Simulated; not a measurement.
# The substitutional impurity N_O in MgO (Fm-3m) at charge −1, part 2 of 2

Wanted: the geometry of N_O at charge −1 in MgO (Fm-3m), and the states that it brings. We take a cell of 54 host atoms with 1 O taken out and 1 N put in.

Plane-wave PAW DFT, r2SCAN; relaxation and single points of a defect supercell at fixed charge in a uniform background.

So far: Starting point; Relaxing the atoms, r2SCAN.

### Step 3. Levels and charges at this geometry

Level of this step: plane-wave PAW DFT, r2SCAN; single point of a charged defect supercell on the structure relaxed with r2SCAN; PAW set soft_1.

Defect states can disperse in a cell of this size, so the energy is taken again at a 2×2×2 shifted mesh, on the relaxed structure. This run also reports how far each state near the gap is spread.

The sampling is now a 2×2×2 shifted mesh.

Input file qm1.point/input.yaml:

```yaml
crystal:
  checkpoint: "../qm1.relax.run"
  host: checkpoint
total_charge: -1
basis:
  ecutwfc: 500
  xc_grid: 2
hamiltonian:
  xc: r2scan
  pseudopotentials: { kind: paw, paw: { folder: soft_1 } }
kpoints:
  mp_grid: { grid: [2, 2, 2], shift: [0.5, 0.5, 0.5] }
scf:
  occupations: { method: fermi_dirac, width: 0.01 }
  max_iter: 100
output:
  forces: true
  eigenvalues: true
  charged_corrections:
    epsilon: 3.24
    static_epsilon: 10.37
    defect_position: [0.5, 0.5, 0.5]
  eigenstates: { localisation: true }
  populations: true
  band_densities: [{ bands: [v1, v1] }, { bands: [c1, c1] }]
  write_density: true
  write_potential: true
  volumetric_format: npy
checkpoint:
  read: "../qm1.relax.run"
  write: "../qm1.point.run"
  compress: false
  write_wavefunctions: false
  write_every: 100000
```

Run with:

```sh
dft run input.yaml --threads 4 --pin off --max-ram 7536MiB --backend cpu --events-out ev --progress --plain --runs-dir out
```

Numbers of over 12 decimals in the logs are rounded to 6 here.

The program printed:

```text
[...]
crystal.checkpoint: the structure is that of <dir>, a `relax` run, at its step 4: its result, under r2scan at a charge of -1 e; 54 atoms read, 0 with a starting moment; crystal.structure_sha256 for this input is
[...]
Crystal: 54 atoms, lattice volume = 502.776 Å³
Basis set: ecut = 500 eV, 12675 PW (Γ), exchange–correlation on 144×144×144 points (8 copies of the dense FFT grid, shifted against one another)
Bands: 270, of which v1, the nominal top of the filled ones, is band 216 counted from 1 (215 counted from 0)
Symmetry: 1 space group operations
[...]
k-points: 4 of 8 (time reversal used)
[...]
SCF iter   6: F=-67258.238644 eV  HF=-67258.238644 eV  |F-HF|=1.64e-8  |Δ(HF+E_count)|=   2.33e-7  Δρ=4.37e-6  dr2=4.74e-8  dr2_τ=8.18e-9  ethr=2.31e-11  ⟨swp⟩=11.2  Hψ=7450  notcnv=0
SCF 1 converged in 6 iterations: F = -67258.238644 eV  dr2 = 4.74e-8
[...]
SCF converged after 6 iterations
Free energy (F): -67258.238644 eV
[...]
Internal energy: -67258.238644 eV  (E = F + TS)
E sigma→0 (E₀):  -67258.238644 eV
Fermi energy:    11.536250 eV
[...]
--- Forces (eV/Å), atoms counted from 1 ---
  atom   1  Mg     0.00226857     0.00164701    -0.00194194
  atom   2  O      0.00182959    -0.00350910     0.00240239
  [... 9 atoms left out ...]
  atom  12  O      0.00239253     0.00051138    -0.00186533
  [... 11 atoms left out ...]
  atom  24  O     -0.00568201     0.00093765     0.00401511
  [... 3 atoms left out ...]
  atom  28  N     -0.00211801     0.00379819     0.00449724
  atom  29  Mg    -0.00138294    -0.00408618    -0.01386603
  [... 3 atoms left out ...]
  atom  33  Mg    -0.00274090    -0.01346391    -0.00611726
  [... 1 atom left out ...]
  atom  35  Mg     0.01036053    -0.00396719     0.00539975
  [... 4 atoms left out ...]
  atom  40  O     -0.00650719    -0.00811928    -0.00140527
  [... 4 atoms left out ...]
  atom  45  Mg    -0.01657042     0.00356300    -0.00532574
  [... 1 atom left out ...]
  atom  47  Mg     0.00647507     0.01410439     0.00070413
  [... 3 atoms left out ...]
  atom  51  Mg    -0.00261252     0.00222852     0.00574335
  [... 3 atoms left out ...]
  max |Σ_I F_I| component: 1.87e-2 eV/Å
--- Charged-cell corrections in eV (Makov–Payne, q = -1.000 e, ε = 3.240 of the electrons, 10.370 with the ions) ---
[...]
E_corr1          = +0.807157  (monopole, q²α_M/2εL)
  F Makov-Payne    = n/a  (the rows are of the electrons' constant alone; dft place-levels tells what screens the charge)
[...]
--- Band table (eV) ---
[...]
[... further k-points left out ...]
--- Löwdin populations: 54 sites ---
  site symbol       q [e]
     0     Mg      8.4413
     1      O      7.4308
  [... 9 atoms left out ...]
    11      O      7.4323
  [... 11 atoms left out ...]
    23      O      7.4323
  [... 3 atoms left out ...]
    27      N      6.9967
    28     Mg      8.4599
  [... 3 atoms left out ...]
    32     Mg      8.4599
  [... 1 atom left out ...]
    34     Mg      8.4599
  [... 4 atoms left out ...]
    39      O      7.4323
  [... 4 atoms left out ...]
    44     Mg      8.4600
  [... 1 atom left out ...]
    46     Mg      8.4599
  [... 3 atoms left out ...]
    50     Mg      8.4599
  [... 3 atoms left out ...]
  spilling = 0.008876 (of n_electrons = 432.000000)
--- Band densities, each state counted as filled ---
  window                                       electrons  max residual (eV)  cut levels
  bands: [v1, v1]                               2.000000             3.2e-9           1
  bands: [c1, c1]                               2.000000             1.6e-4           0
```

It took 65 s on 4 threads of Intel Xeon Platinum 8259CL at 2.50GHz (Skylake/Cascade Lake), shared host; peak memory 3.4 GiB; 3.9 min of CPU time.

Under r2SCAN at a 2×2×2 shifted mesh the largest force component on this structure is 0.02 eV/Å.

States next to the filling edge at the first k-point, on the run's own zero (eigenstates.tsv). The participation number counts the atoms that a state is spread over, of 54; bands count from 0.

| spin | band | energy (eV) | occupation | participation | largest share on | share |
| --- | --- | --- | --- | --- | --- | --- |
| both | 210 | 7.262 | 2.00 | 25.4 | O54 | 0.06 |
| both | 211 | 7.524 | 2.00 | 27.0 | O38 | 0.05 |
| both | 212 | 7.524 | 2.00 | 27.0 | O6 | 0.05 |
| both | 213 | 9.065 | 2.00 | 2.5 | N28 | 0.63 |
| both | 214 | 9.200 | 2.00 | 2.6 | N28 | 0.61 |
| both | 215 | 9.200 | 2.00 | 2.6 | N28 | 0.61 |
| both | 216 | 13.866 | 0.00 | 53.1 | O14 | 0.02 |
| both | 217 | 15.778 | 0.00 | 52.8 | O18 | 0.02 |
| both | 218 | 16.457 | 0.00 | 50.5 | O2 | 0.03 |
| both | 219 | 16.470 | 0.00 | 50.2 | O38 | 0.03 |
| both | 220 | 16.471 | 0.00 | 50.2 | O50 | 0.03 |

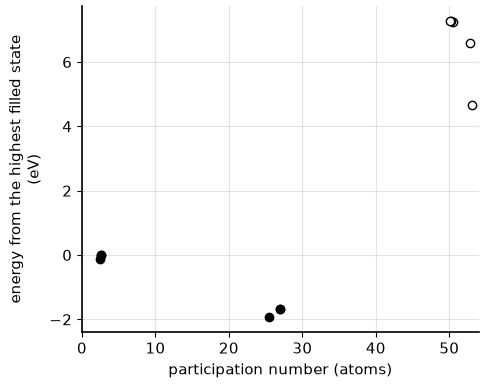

States next to the filling edge at the first k-point: energy against spread. Filled marks are occupied, open marks empty.

Under r2SCAN at the first k-point of a 2×2×2 shifted mesh, the highest filled state is spread over 3 of 54 atoms, and the lowest empty one, 4.67 eV above it, is spread over 53 of 54 atoms.

Löwdin populations of the atoms near the centre, and their excess over far atoms of the same element, which can also hold differences between inequivalent host sites (the log counts sites from 0):

| atom | distance from the centre (Å) | electrons | excess |
| --- | --- | --- | --- |
| N28 | 0.00 | 6.997 | - |
| Mg47 | 2.05 | 8.460 | 0.021 |
| Mg29 | 2.05 | 8.460 | 0.021 |
| Mg45 | 2.05 | 8.460 | 0.021 |
| Mg35 | 2.05 | 8.460 | 0.021 |
| Mg33 | 2.06 | 8.460 | 0.021 |
| Mg51 | 2.06 | 8.460 | 0.021 |
| O24 | 3.01 | 7.432 | 0.003 |

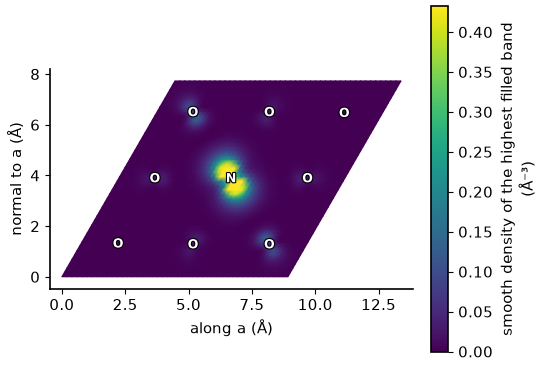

Smooth density of the highest filled band in the ac plane at fractional y = 0.500, through the centre, with atoms of O and N within 0.45 Å of it.

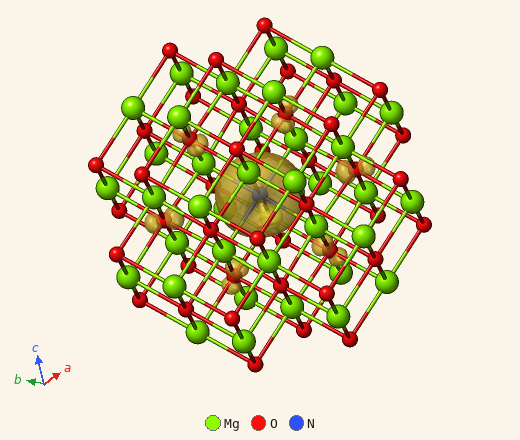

Surface of smooth density of the highest filled band = 0.042 Å⁻³, which holds about 70 % of the integral of its size. Atoms within 5.5 Å of the centre are drawn.

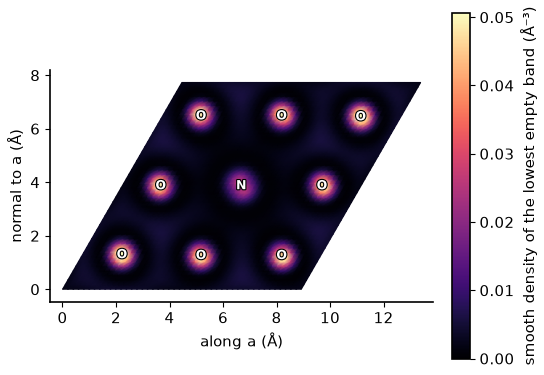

Smooth density of the lowest empty band in the ac plane at fractional y = 0.500, through the centre, with atoms of O and N within 0.45 Å of it.

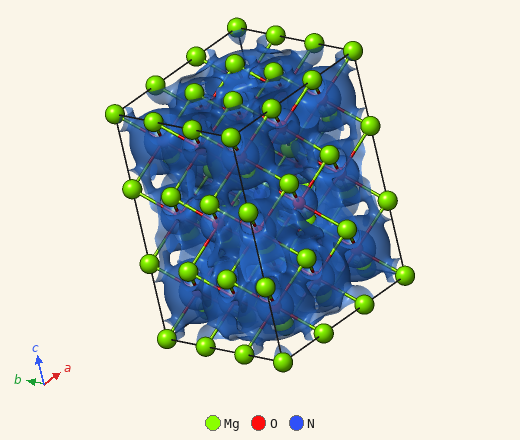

Surface of smooth density of the lowest empty band = 0.0037 Å⁻³, which holds about 70 % of the integral of its size. Bonds to atoms that aren't drawn are left out.

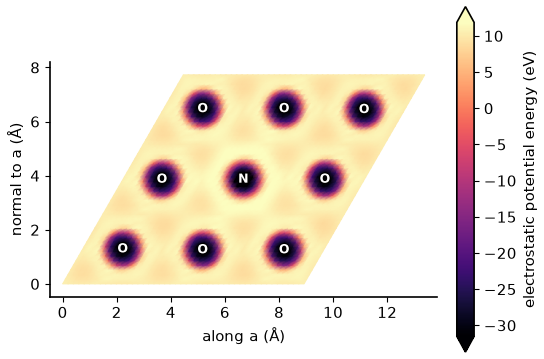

Electrostatic potential energy in the ac plane at fractional y = 0.500, through the centre, with atoms of O and N within 0.45 Å of it. With pseudopotentials it is smooth inside the atoms' cores, unlike the true potential.

From the caveats of place-levels on the r2SCAN run of this state at a 2×2×2 shifted mesh, each cut to its opening words:

- charge −1: its alignment with the host at atomic sites is doubtful: the cell is too small to show whether the defect's potential has decayed: take a larger one

### Step 4. Results

```json
{
 "charge": "−1",
 "total moment": "none, the run has no spin polarisation",
 "energy gained in the first finished relaxation of this state as set up": "1.07 eV, from the randomly displaced start",
 "largest displacement from the ideal sites": "0.05 Å",
 "neighbours of N28": "Mg 2.05, Mg 2.05, Mg 2.05, Mg 2.05, Mg 2.05, Mg 2.05 Å",
 "correction by place-levels, image charge and alignment (r2SCAN)": "0.26 eV",
 "move of N28 off its site": "0.00 Å",
 "highest filled state at the first k-point": "spread over 3 of 54 atoms",
 "lowest empty state at the first k-point": "4.67 eV above it, spread over 53 of 54 atoms"
}
```

What this shows: At charge −1 the cell relaxes by 1.07 eV from its start (a figure that depends in part on that start) in its first finished relaxation; after the last one (r2SCAN) atoms stand up to 0.05 Å from the ideal sites; at the first k-point the highest filled state is spread over 3 of 54 atoms and the lowest empty one lies 4.67 eV above it. place-levels (r2SCAN) holds charge −1 at 0 μB, and puts (0/−1) at 1.78 eV above the valence top, with a gap of 5.68 eV. The energy fell by 1.072 eV from the randomly displaced start; against the sites as typed, Mg45 ends farthest off, by 0.05 Å, once the mean shift is taken out. Against a neutral run at the same places, place-levels reads the difference in charge as narrow (0.70 Å where it is widest against the cell, wide from 1.26 Å); the carrier so read can be that of either run. Limits: the images are only 8.9 Å apart; r2SCAN makes the gap too small and tends to spread out bound carriers.

[Logs are printed without paths, hosts, clocks, repeated set-up lines and the standing remarks that a program may print on its own settings, such as how far it seeks lower states.]

[Hosts, paths, dates, database ids (printed as entryN), source tags and the programs' standing remarks are cut or masked in the printed files.]

[A defect's name tells the site on which it was built; relaxed atoms can leave that site.]

[For some hosts the program warned that the k-mesh of the response run may be too coarse for force constants and the static dielectric constant; such warnings are not shown here.]
